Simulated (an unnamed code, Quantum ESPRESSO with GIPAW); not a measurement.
# CsBe2BO3F2: NMR parameters from first principles

The task is to compute the NMR parameters of CsBe2BO3F2 site by site.

Calculated with Quantum ESPRESSO with GIPAW 8.0dev (patched build); DFT, PBEsol, plane-wave PAW (pslibrary 1.0.0 recipes), scalar-relativistic, GIPAW; a patched development version of the program.

**1. The starting structure**

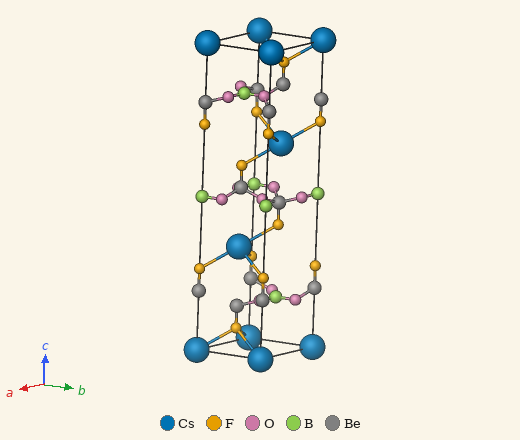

Start, viewed from a free direction; caesium blue, fluorine orange, oxygen pink, boron green, beryllium grey. This picture shows the conventional cell, with its axes. Bonds to atoms that aren't drawn are left out. Some periodic images of atoms are drawn too.

Structure file:

```cif
data_structure
_symmetry_space_group_name_H-M 'R32:H'
_symmetry_Int_Tables_number 155
_cell_length_a 4.4575
_cell_length_b 4.4575
_cell_length_c 21.3100
_cell_angle_alpha 90.000
_cell_angle_beta 90.000
_cell_angle_gamma 120.000
_cell_volume 366.69
loop_
_atom_site_label
_atom_site_type_symbol
_atom_site_symmetry_multiplicity
_atom_site_Wyckoff_symbol
_atom_site_fract_x
_atom_site_fract_y
_atom_site_fract_z
_atom_site_occupancy
Cs1 Cs 3 a 0.00000 0.00000 0.00000 1
F1 F 6 c 0.00000 0.00000 0.73514 1
O1 O 9 e 0.66667 0.64270 0.83333 1
B1 B 3 b 0.66667 0.33333 0.83333 1
Be1 Be 6 c 0.00000 0.00000 0.80727 1
```

The cell is an entry of the Crystallography Open Database; it need not be the form that is stable at ambient conditions.

This structure had its atoms relaxed beforehand (DFT, PBEsol, plane-wave PAW (pslibrary 1.0.0 recipes), Quantum ESPRESSO with GIPAW), starting from the database entry, since shieldings follow bond lengths closely.

**2. Ground state**

First the ground state. The response equations take the occupied wavefunctions as exact, so conv_thr is set much tighter than for an energy. No empty states are asked for: the response is solved without them. The mesh has a spacing of 0.42 Å⁻¹ at most. The PAW files were made with ld1.x from the pslibrary 1.0.0 recipes, with GIPAW reconstruction switched on (the recipe of F and Cs slightly mended, as the packaged one fails to give a sound file).

scf.in reads:

```
&control
  calculation = 'scf'
  prefix = 'x'
  outdir = './tmp/'
  pseudo_dir = './'
/
&system
  ibrav = 0
  nat = 9
  ntyp = 5
  ecutwfc = 55
  ecutrho = 330
  nbnd = 24
/
&electrons
  conv_thr = 1.0d-10
  mixing_beta = 0.7
  electron_maxstep = 100
/
ATOMIC_SPECIES
  Cs 132.905 Cs.pbesol-spnd-kjpaw_psl.1.0.0-gipaw.UPF
  F 18.998 F.pbesol-n-kjpaw_psl.1.0.0-gipaw.UPF
  O 15.999 O.pbesol-n-kjpaw_psl.1.0.0-gipaw.UPF
  B 10.810 B.pbesol-n-kjpaw_psl.1.0.0-gipaw.UPF
  Be 9.012 Be.pbesol-n-kjpaw_psl.1.0.0-gipaw.UPF
CELL_PARAMETERS angstrom
  2.22875000 1.28676941 7.10333333
  -2.22875000 1.28676941 7.10333333
  0.00000000 -2.57353882 7.10333333
ATOMIC_POSITIONS crystal
  Cs -0.00000000 0.00000000 -0.00000000
  F 0.73513798 0.73513798 0.73513798
  F 0.26486202 0.26486202 0.26486202
  O 0.50000000 0.80936532 0.19063468
  O 0.80936532 0.19063468 0.50000000
  O 0.19063468 0.50000000 0.80936532
  B 0.50000000 0.50000000 0.50000000
  Be 0.80727338 0.80727338 0.80727338
  Be 0.19272662 0.19272662 0.19272662
K_POINTS automatic
  4 4 4 0 0 0
```

Started as:

```bash
$ mpirun -np 4 pw.x -nk 4 -in scf.in > scf.out
```

Output:

```text
using ibrav=0 with symmetry is DISCOURAGED, use correct ibrav instead

     bravais-lattice index     =            0
     lattice parameter (alat)  =      14.2772  a.u.
     unit-cell volume          =     824.8446 (a.u.)^3
     number of atoms/cell      =            9
     number of atomic types    =            5
     number of electrons       =        48.00
     number of Kohn-Sham states=           24
     kinetic-energy cutoff     =      55.0000  Ry
     charge density cutoff     =     330.0000  Ry
     scf convergence threshold =      1.0E-10
     mixing beta               =       0.7000
     number of iterations used =            8  plain     mixing
     Exchange-correlation= SLA-PW-PSX-PSC
                           (   1   4  10   8   0   0   0)
[...]
Cs                9.00   132.90500     Cs( 1.00)
     F                 7.00    18.99800     F ( 1.00)
     O                 6.00    15.99900     O ( 1.00)
     B                 3.00    10.81000     B ( 1.00)
     Be                2.00     9.01200     Be( 1.00)

      6 Sym. Ops. (no inversion) found
[...]
number of k points=    13
[...]
Dense  grid:    83489 G-vectors     FFT dimensions: (  90,  90,  90)

     Smooth grid:    45423 G-vectors     FFT dimensions: (  72,  72,  72)

     Check: negative core charge=   -0.000002

     Initial potential from superposition of free atoms

     starting charge      47.9604, renormalised to      48.0000
     Starting wfcs are   37 randomized atomic wfcs

     Self-consistent Calculation

     iteration #  1     ecut=    55.00 Ry     beta= 0.70
     Davidson diagonalization with overlap
     ethr =  1.00E-02,  avg # of iterations =  2.0

     total energy              =    -675.34504689 Ry
     estimated scf accuracy    <       1.29502977 Ry

     iteration #  2     ecut=    55.00 Ry     beta= 0.70
     Davidson diagonalization with overlap
     ethr =  2.70E-03,  avg # of iterations =  5.3

     total energy              =    -675.92856665 Ry
     estimated scf accuracy    <       0.80909285 Ry

     iteration #  3     ecut=    55.00 Ry     beta= 0.70
     Davidson diagonalization with overlap
     ethr =  1.69E-03,  avg # of iterations =  2.0

     total energy              =    -675.99119452 Ry
     estimated scf accuracy    <       0.11416412 Ry

[...]
c_bands: 10 eigenvalues not converged on the other pools
[...]
total energy              =    -676.07675420 Ry
[...]
iteration # 27     ecut=    55.00 Ry     beta= 0.70
     Davidson diagonalization with overlap
     ethr =  3.73E-13,  avg # of iterations =  1.0

     total energy              =    -676.07675420 Ry
     estimated scf accuracy    <          1.4E-10 Ry

     iteration # 28     ecut=    55.00 Ry     beta= 0.70
     Davidson diagonalization with overlap
     ethr =  2.95E-13,  avg # of iterations =  3.8

     End of self-consistent calculation
     [one-electron energies left out]

!    total energy              =    -676.07675420 Ry
     total all-electron energy =    -16525.470802 Ry
     estimated scf accuracy    <          7.0E-12 Ry

     The total energy is the sum of the following terms:
     one-electron contribution =    -137.69724313 Ry
     hartree contribution      =      96.45476446 Ry
     xc contribution           =     -68.76130575 Ry
     ewald contribution        =    -147.39565906 Ry
     one-center paw contrib.   =    -418.67731072 Ry

     convergence has been achieved in  28 iterations
[...]
JOB DONE.
```

Wall time 2.3 min (4 MPI ranks of Arm Neoverse V1, shared host); peak memory 0.94 GiB.

It converged in 28 cycles to an estimated accuracy of 7e-12 Ry, on 13 irreducible k-points.

**3. Shieldings**

A uniform field breaks periodicity, so gipaw.x applies it as a wave of small q and takes the limit. It solves for the first-order states, builds the induced current and gets the field at each nucleus by Biot–Savart; the PAW spheres add what the smooth waves miss near the nuclei. pawproj makes the reconstruction use the PAW data sets' own projectors.

nmr.in reads:

```
&inputgipaw
  job = 'nmr'
  prefix = 'x'
  tmp_dir = './tmp/'
  restart_mode = 'from_scratch'
  verbosity = 'low'
  q_gipaw = 0.01
  spline_ps = .true.
  conv_threshold = 1.0d-11
  use_nmr_macroscopic_shape = .false.
  pawproj(1) = .true.
  pawproj(2) = .true.
  pawproj(3) = .true.
  pawproj(4) = .true.
  pawproj(5) = .true.
/
```

Started as:

```bash
$ mpirun -np 4 gipaw.x -in nmr.in > nmr.out
```

Output:

```text
[banner, memory and clock lines left out]
[a note of our patched build left out]

     Parallelizing q-star over 1 images

     IMPORTANT: XC functional enforced from input :
     Exchange-correlation= PBESOL
                           (   1   4  10   8   0   0   0)
     Any further DFT definition will be discarded
     Please, verify this is what you really want

     Check: negative core charge=   -0.000002
[...]
projs nearly linearly dependent: l=0  n1,n2= 1, 2  s=  0.99599683
[...]
WARNING: some symmetry operations do not permute x, y and z, so the susceptibility and the shape term are
     wrong: all shieldings move alike (in wurtzite BN nosym gave 13 and 6 ppm more at 3 and 6 points an axis).
     Run pw.x with nosym, and raise the mesh until the susceptibility stays

     alpha_pv=     40.8156 eV

     spline_ps is .false., expect some extrapolation errors

     q-space interpolation up to    66.00 Rydberg

     GIPAW job: nmr
     NMR macroscopic correction: no
[...]
Computing the magnetic susceptibility     isolve=0    ethr=  0.1000E-10
     Starting from scratch
     k-point #    1 of    13      pool #  1    cpu time:       1.5
[...]
End of magnetic susceptibility calculation

     f-sum rule (1st term):
           -45.7511          0.0000          0.0000
            -0.0000        -45.7511         -0.0000
            -0.0000          0.0000        -45.7577

     f-sum rule (2nd term):
            -1.0958         -0.0000          0.0000
             0.0000         -1.0958         -0.0000
            -0.0000         -0.0000         -1.0880

     f-sum rule (should be   -46.8393):
           -46.8469          0.0000          0.0000
            -0.0000        -46.8469         -0.0000
            -0.0000          0.0000        -46.8457

[... susceptibilities left out ...]
     Contributions to the NMR chemical shifts: -------------------------------

     Macroscopic shape contribution in ppm:                    0.00
             0.0000          0.0000          0.0000
             0.0000          0.0000          0.0000
             0.0000          0.0000          0.0000

     Core contribution in ppm:

     Atom  1  Cs  pos: ( -0.000000  0.000000  0.000000)  core sigma:        5983.18
     Atom  2  F   pos: (  0.000000  0.000000  2.073522)  core sigma:         305.83
     Atom  3  F   pos: ( -0.000000  0.000000  0.747067)  core sigma:         305.83
     Atom  4  O   pos: ( -0.091262  0.158070  1.410294)  core sigma:         270.50
     Atom  5  O   pos: (  0.182524  0.000000  1.410294)  core sigma:         270.50
     Atom  6  O   pos: ( -0.091262 -0.158070  1.410294)  core sigma:         270.50
     Atom  7  B   pos: (  0.000000  0.000000  1.410294)  core sigma:         164.77
     Atom  8  Be  pos: (  0.000000 -0.000000  2.276986)  core sigma:         129.56
     Atom  9  Be  pos: (  0.000000 -0.000000  0.543603)  core sigma:         129.56

     Bare contribution in ppm:

     Atom  1  Cs  pos: ( -0.000000  0.000000  0.000000)  bare sigma:          96.31
[...]
Atom  2  F   pos: (  0.000000  0.000000  2.073522)  bare sigma:          82.86
[...]
Atom  3  F   pos: ( -0.000000  0.000000  0.747067)  bare sigma:          82.86
[...]
Atom  4  O   pos: ( -0.091262  0.158070  1.410294)  bare sigma:          49.87
[...]
Atom  5  O   pos: (  0.182524  0.000000  1.410294)  bare sigma:          49.87
[...]
Atom  6  O   pos: ( -0.091262 -0.158070  1.410294)  bare sigma:          49.87
[...]
Atom  7  B   pos: (  0.000000  0.000000  1.410294)  bare sigma:         -57.51
[...]
Atom  8  Be  pos: (  0.000000 -0.000000  2.276986)  bare sigma:         -23.58
[...]
Atom  9  Be  pos: (  0.000000 -0.000000  0.543603)  bare sigma:         -23.58
[...]
Diamagnetic contribution in ppm:

     Atom  1  Cs  pos: ( -0.000000  0.000000  0.000000)  dia sigma:         -22.60
[...]
Atom  2  F   pos: (  0.000000  0.000000  2.073522)  dia sigma:          43.30
[...]
Atom  3  F   pos: ( -0.000000  0.000000  0.747067)  dia sigma:          43.30
[...]
Atom  4  O   pos: ( -0.091262  0.158070  1.410294)  dia sigma:          18.44
[...]
Atom  5  O   pos: (  0.182524  0.000000  1.410294)  dia sigma:          18.44
[...]
Atom  6  O   pos: ( -0.091262 -0.158070  1.410294)  dia sigma:          18.44
[...]
Atom  7  B   pos: (  0.000000  0.000000  1.410294)  dia sigma:           3.25
[...]
Atom  8  Be  pos: (  0.000000 -0.000000  2.276986)  dia sigma:           0.91
[...]
Atom  9  Be  pos: (  0.000000 -0.000000  0.543603)  dia sigma:           0.91
[...]
Paramagnetic contribution in ppm:

     Atom  1  Cs  pos: ( -0.000000  0.000000  0.000000)  para sigma:       -3090.40
[...]
Atom  2  F   pos: (  0.000000  0.000000  2.073522)  para sigma:         124.21
[...]
Atom  3  F   pos: ( -0.000000  0.000000  0.747067)  para sigma:         124.21
[...]
Atom  4  O   pos: ( -0.091262  0.158070  1.410294)  para sigma:          48.17
[...]
Atom  5  O   pos: (  0.182524  0.000000  1.410294)  para sigma:          48.17
[...]
Atom  6  O   pos: ( -0.091262 -0.158070  1.410294)  para sigma:          48.17
[...]
Atom  7  B   pos: (  0.000000  0.000000  1.410294)  para sigma:         -38.51
[...]
Atom  8  Be  pos: (  0.000000 -0.000000  2.276986)  para sigma:          -9.30
[...]
Atom  9  Be  pos: (  0.000000 -0.000000  0.543603)  para sigma:          -9.30
[...]
Paramagnetic US occ-occ contribution in ppm:

     Atom  1  Cs  pos: ( -0.000000  0.000000  0.000000)  para_oo sigma:          -5.92
[...]
Atom  2  F   pos: (  0.000000  0.000000  2.073522)  para_oo sigma:          -0.34
[...]
Atom  3  F   pos: ( -0.000000  0.000000  0.747067)  para_oo sigma:          -0.34
[...]
Atom  4  O   pos: ( -0.091262  0.158070  1.410294)  para_oo sigma:          -1.03
[...]
Atom  5  O   pos: (  0.182524  0.000000  1.410294)  para_oo sigma:          -1.03
[...]
Atom  6  O   pos: ( -0.091262 -0.158070  1.410294)  para_oo sigma:          -1.03
[...]
Atom  7  B   pos: (  0.000000  0.000000  1.410294)  para_oo sigma:          -0.22
[...]
Atom  8  Be  pos: (  0.000000 -0.000000  2.276986)  para_oo sigma:          -0.06
[...]
Atom  9  Be  pos: (  0.000000 -0.000000  0.543603)  para_oo sigma:          -0.06
[...]
Paramagnetic US L_R Q_R contribution in ppm:

     Atom  1  Cs  pos: ( -0.000000  0.000000  0.000000)  para_lq sigma:        2586.51
[...]
Atom  2  F   pos: (  0.000000  0.000000  2.073522)  para_lq sigma:        -300.88
[...]
Atom  3  F   pos: ( -0.000000  0.000000  0.747067)  para_lq sigma:        -300.88
[...]
Atom  4  O   pos: ( -0.091262  0.158070  1.410294)  para_lq sigma:        -202.67
[...]
Atom  5  O   pos: (  0.182524  0.000000  1.410294)  para_lq sigma:        -202.67
[...]
Atom  6  O   pos: ( -0.091262 -0.158070  1.410294)  para_lq sigma:        -202.67
[...]
Atom  7  B   pos: (  0.000000  0.000000  1.410294)  para_lq sigma:          -4.37
[...]
Atom  8  Be  pos: (  0.000000 -0.000000  2.276986)  para_lq sigma:          -3.28
[...]
Atom  9  Be  pos: (  0.000000 -0.000000  0.543603)  para_lq sigma:          -3.28
[...]
Total NMR chemical shifts in ppm: ---------------------------------------
     (adopting the Simpson convention for anisotropy and asymmetry)-----------

     Atom  1  Cs  pos: ( -0.000000  0.000000  0.000000)  Total sigma:        5547.08
          5567.2580          0.0000          0.0000
             0.0000       5567.2580         -0.0000
            -0.0000         -0.0000       5506.7338

     Cs      1    anisotropy:    -60.52    eta:    0.0000
[...]
Atom  2  F   pos: (  0.000000  0.000000  2.073522)  Total sigma:         254.97
           262.1176          0.4764         -0.0000
            -0.4764        262.1176         -0.0000
            -0.0000         -0.0000        240.6819

     F       2    anisotropy:    -21.44    eta:    0.0000
[...]
Atom  3  F   pos: ( -0.000000  0.000000  0.747067)  Total sigma:         254.97
[... its tensor is left out ...]
     Atom  4  O   pos: ( -0.091262  0.158070  1.410294)  Total sigma:         183.28
           123.9402        -41.0889         14.3354
           -41.0889        171.3855          8.2765
             6.2960          3.6350        254.5207

     O       4    anisotropy:   -125.97    eta:    0.7184
[...]
Atom  5  O   pos: (  0.182524  0.000000  1.410294)  Total sigma:         183.28
[... its tensor is left out ...]
     Atom  6  O   pos: ( -0.091262 -0.158070  1.410294)  Total sigma:         183.28
[... its tensor is left out ...]
     Atom  7  B   pos: (  0.000000  0.000000  1.410294)  Total sigma:          67.41
            66.6870         -0.0000         -0.0000
            -0.0000         66.6870         -0.0000
            -0.0000         -0.0000         68.8576

     B       7    anisotropy:      2.17    eta:    0.0000
[...]
Atom  8  Be  pos: (  0.000000 -0.000000  2.276986)  Total sigma:          94.25
            93.3346         -0.9926         -0.0000
             0.9926         93.3346         -0.0000
            -0.0000         -0.0000         96.0785

     Be      8    anisotropy:      2.74    eta:    0.0000
[...]
Atom  9  Be  pos: (  0.000000 -0.000000  0.543603)  Total sigma:          94.25
[... its tensor is left out ...]
```

Run time: 13 min. Hardware: 4 MPI ranks; peak memory 0.81 GiB.

The f-sum rule is met to 0.0076 of 46.8 (0.02 %). Converged shieldings require that this miss be small, but a small miss does not prove them. gipaw.x warns that with these symmetry operations the susceptibility and the shape term are unreliable; the other terms are not touched.

From the symmetric part of each tensor, with principal values σ11 ≤ σ22 ≤ σ33: σ_iso is their mean, the span is σ33 − σ11 and the skew 3(σ_iso − σ22)/span. (gipaw.x prints an anisotropy in another convention.)

| site | atom no. | atoms in cell | σ_iso (ppm) | span (ppm) | skew |
| --- | --- | --- | --- | --- | --- |
| Cs | 1 | 1 | 5547 | 61 | -1.00 |
| F | 2 | 2 | 255.0 | 21.4 | -1.00 |
| O | 4 | 3 | 183.3 | 156.1 | -0.23 |
| B | 7 | 1 | 67.4 | 2.2 | 1.00 |
| Be | 8 | 2 | 94.25 | 2.74 | 1.00 |

The macroscopic shape term is switched off. For a spherical sample the valence susceptibility of this run would add about 8 ppm to every site, a rough estimate, since the susceptibility converges slowly and lacks part of the PAW terms, above all in hexagonal and trigonal cells. Differences within the crystal don't depend on it, but shieldings of different compounds can't be compared to better than a few ppm without it.

An axis of order three or more runs through Cs, F, B and Be, so two principal values coincide and the skew is ±1. In this run the largest span is that of O (site symmetry 2), with principal values 99.3, 195.1 and 255.4 ppm. On F the least shielded direction lies along its short bond to Be.

(Continued in part 2 of 2.)

[Banner, clock, file and message-heading lines were taken out of the pw.x and gipaw.x logs.]

[Logs are printed without paths, hosts, clocks, repeated set-up lines and the standing remarks that a program may print on its own settings, such as how far it seeks lower states.]

[Hosts, paths, dates, database ids (printed as entryN), source tags and the programs' standing remarks are cut or masked in the printed files.]

[Where no reference line passes its bar on scatter, no shift is given, so a measured shift of this compound may stand uncompared.]
